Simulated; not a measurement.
# The crystal structure of ZrGa₃

ZrGa₃ (space group I4/mmm, No. 139), with a = 3.954 Å and c = 17.462 Å. Cell and atoms were relaxed with r²SCAN.

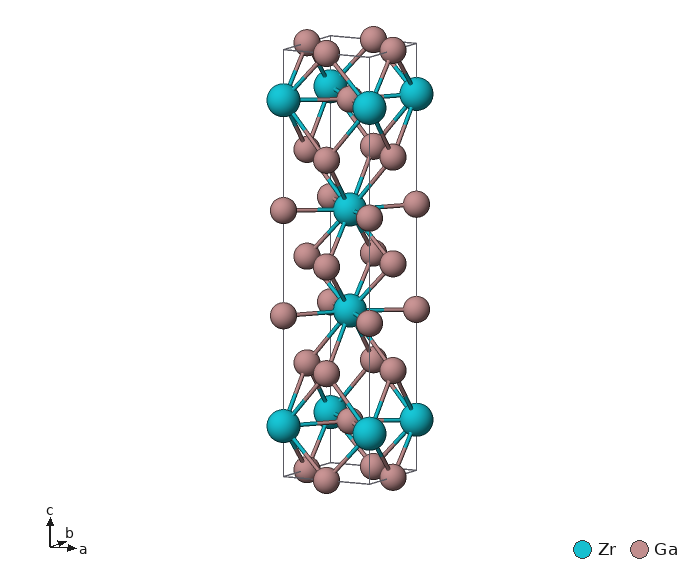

Thin lines mark the conventional cell.

Around each Zr lie twelve Ga, at the corners of a distorted cuboctahedron, eight at 2.80–2.86 Å and four at 3.03 Å. Of the 12 Ga atoms in the cell, 8 have four Zr neighbours, 2.80–2.86 Å away, in a flat square. The other 4 have four Zr neighbours, 3.03 Å away.

The conventional cell holds 4 formula units in 273.1 Å³, which makes a density of 7.31 g/cm³. The run says nothing on whether this crystal structure is the stable one.

The run (cell relaxation, r2SCAN, ZrGa3, 8 atoms, k-mesh 14×14×14, cutoff 500 eV) took 2.4 min on 4 threads of Intel Xeon Platinum 8375C at 2.90GHz (Ice Lake), shared host.
